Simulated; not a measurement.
# Is SnS topological?

Aim: the topological invariants of the filled bands of SnS with spin–orbit coupling.

Main program and level: unnamed code; PBE, plane waves, spinors with spin–orbit coupling.

## (1) The starting structure

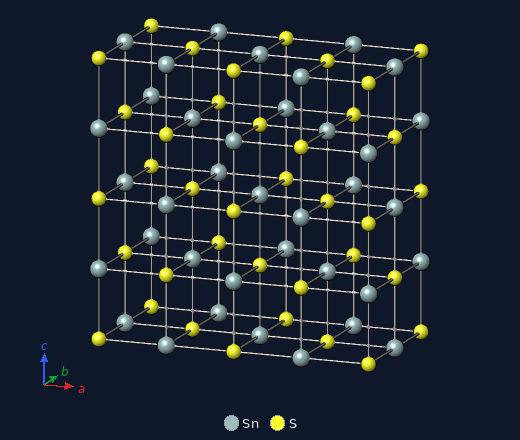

The starting structure, seen slightly off an axis (tin teal, sulfur yellow). 2×1×2 cells are drawn. This picture shows the conventional cell, with its axes. Some periodic images of atoms are drawn too.

Coordinates:

```cif
data_structure
_symmetry_space_group_name_H-M 'Fm-3m'
_symmetry_Int_Tables_number 225
_cell_length_a 5.8000
_cell_length_b 5.8000
_cell_length_c 5.8000
_cell_angle_alpha 90.000
_cell_angle_beta 90.000
_cell_angle_gamma 90.000
_cell_volume 195.11
loop_
_atom_site_label
_atom_site_type_symbol
_atom_site_symmetry_multiplicity
_atom_site_Wyckoff_symbol
_atom_site_fract_x
_atom_site_fract_y
_atom_site_fract_z
_atom_site_occupancy
Sn1 Sn 4 b 0.50000 0.00000 0.00000 1
S1 S 4 a 0.00000 0.00000 0.00000 1
```

The cell is taken from the Crystallography Open Database. 

## (2) Self-consistent run, the program

Spin–orbit coupling can change the order of the bands, so the run uses two-component states.

input.yaml

```yaml
crystal:
  lattice:
    - [0.0, 2.9, 2.9]
    - [2.9, 0.0, 2.9]
    - [2.9, 2.9, 0.0]
  atoms:
    - { symbol: Sn, position: [0.5, 0.5, 0.5] }
    - { symbol: S, position: [0.0, 0.0, 0.0] }
kpoints:
  mp_grid: { grid: [6, 6, 6] }
  band_path:
    path:
      - [0.0, 0.0, 0.0]
      - [0.5, 0.0, 0.5]
      - [0.625, 0.25, 0.625]
      - [0.375, 0.375, 0.75]
      - [0.0, 0.0, 0.0]
      - [0.5, 0.5, 0.5]
    npoints: 15
scf:
  occupations: { method: fermi_dirac, width: 0.05 }
  n_extra_bands: 8
  max_iter: 120
hamiltonian:
  xc: pbe
magnetization:
  noncollinear: true
  spin_orbit: true
output:
  write_bands: true
  eigenvalues: true
checkpoint:
  write: ck
```

On the command line:

```sh
$ dft run input.yaml --threads 2 --pin off --max-ram 5120MiB --backend cpu --events-out ev --progress --plain --runs-dir out
```

Numbers of over 12 decimals in the logs are rounded to 6 here.

Output:

```text
scf.n_extra_bands = 8 over 20 filled bands (N_el = 20.0): the run solves 28 bands
Engine: dft, aarch64-unknown-linux-gnu
Pseudopotentials: kind: paw_fr
Pseudopotential: Sn, paw_fr, valence charge 14, recommended cutoff 420 eV (normal), Sn.paw#standard-fr
Pseudopotential: S, paw_fr, valence charge 6, recommended cutoff 420 eV (normal), S.paw#standard-fr
Functional definition: PBE
[...]
k-point 0: bands = [... 16 lower, 6.0992, 6.0992, 6.0992, 6.0992, 12.9449, 12.9449, 13.7451, 13.7451, ... 4 higher]
  k-point 1: bands = [... 16 lower, 6.1271, 6.1271, 6.9735, 6.9735, 11.6659, 11.6659, 12.1689, 12.1689, ... 4 higher]
  k-point 2: bands = [... 16 lower, 6.2173, 6.2173, 8.0451, 8.0451, 10.1002, 10.1002, 10.5729, 10.5729, ... 4 higher]
  k-point 15: bands = [... 16 lower, 4.0737, 4.0737, 6.6911, 6.6911, 11.4406, 11.4406, 12.4715, 12.4715, ... 4 higher]
[key lines of the parts left out:]
SCF converged after 7 iterations
Magnetization: |M| = 0.0000 μB,  M = (+0.0000, +0.0000, +0.0000) μB
Free energy (F): -6929.247740 eV
Fermi energy:    8.964253 eV
```

Elapsed: 5.7 s, on 2 threads of Arm Neoverse V2, shared host; peak memory 0.4 GiB; 11 s of CPU time.

Read from the output:

```yaml
fermi_energy: 8.964 eV
gap_the_smaller_of_mesh_and_path: 0.672 eV
```

The run, held to time reversal, converged; its Fermi energy lies at 8.96 eV on this program's zero.

## (3) Topological invariants

The run restarts from the converged density, follows the filled states over planes of the zone, and reads parities where the symmetry of the state allows it.

input.yaml, the sections that differ from step 2:

```yaml
kpoints:
  mp_grid: { grid: [6, 6, 6] }
checkpoint:
  read: ck
output:
  topological_invariants: true
# crystal, scf, hamiltonian, magnetization: as in step 2
```

Output:

```text
[...]
Crystal: 2 atoms, lattice volume = 48.778 Å³
Basis set: ecut = 420 eV, 941 PW (Γ)
Bands: 28, of which v1, the nominal top of the filled ones, is band 20 counted from 1 (19 counted from 0)
Symmetry: 48 space group operations + 48 with time reversal
[...]
k-points: 16 of 216
[...]
Z2 = 0;(000), z4 = 0
  bands 20 and 21 are separated throughout the zone, as estimated from the states at the SCF's k-points
  smallest direct gap kept (no minimum is searched for): 0.1652 eV, known to 4.9e-4 eV, at k = (0.0104, 0.4688, 0.9479) in reciprocal vectors
  plane       ν
  k1 = 0      0
  k1 = 1/2    0
  k2 = 0      0
  k2 = 1/2    0
  k3 = 0      0
  k3 = 1/2    0
[key lines of the parts left out:]
Converged-ψ floor refinement (derivative, response, wavefunction or occupation consumer): ⟨swp⟩=7.6  Hψ=2185  notcnv=0
SCF converged after 2 iterations
Magnetization: |M| = 0.0000 μB,  M = (+0.0000, +0.0000, +0.0000) μB
Free energy (F): -6929.247740 eV
Fermi energy:    8.964258 eV
```

The job ended after 26 s (2 threads; peak memory 0.62 GiB; 51 s of CPU time).

Planes of the zone:

| normal | place | result |
| --- | --- | --- |
| b1 | centre | ν = 0 |
| b1 | face | ν = 0 |
| b2 | centre | ν = 0 |
| b2 | face | ν = 0 |
| b3 | centre | ν = 0 |
| b3 | face | ν = 0 |

Odd-parity filled bands at the time-reversal-invariant points:

| k | odd bands |
| --- | --- |
| (0.0, 0.0, 0.0) | 6 |
| (0.0, 0.0, 0.5) | 16 |
| (0.0, 0.5, 0.0) | 16 |
| (0.0, 0.5, 0.5) | 6 |
| (0.5, 0.0, 0.0) | 16 |
| (0.5, 0.0, 0.5) | 6 |
| (0.5, 0.5, 0.0) | 6 |
| (0.5, 0.5, 0.5) | 16 |

These indices vanish; phases protected by mirrors or rotations are not tested by them.

## (4) Outcome

* direct gap between filled and empty bands: open
* Z₂ indices: 0;(000)
* Z₄ index from parities: 0

In words: These indices vanish; phases protected by mirrors or rotations are not tested by them.

[Logs and program files are shortened in this print: banners, set-up blocks, solver, clock and traceback lines can be left out without a mark of their own.]

[Logs are printed without paths, hosts, clocks, repeated set-up lines and the standing remarks that a program may print on its own settings, such as how far it seeks lower states.]

[Hosts, paths, dates, database ids (printed as entryN), source tags and the programs' standing remarks are cut or masked in the printed files.]

[Where a cell is said to come from a database of computed structures, the database is the Materials Project.]

[Lattice constants of own cells that a recipe calls measured were typed without a cited source.]
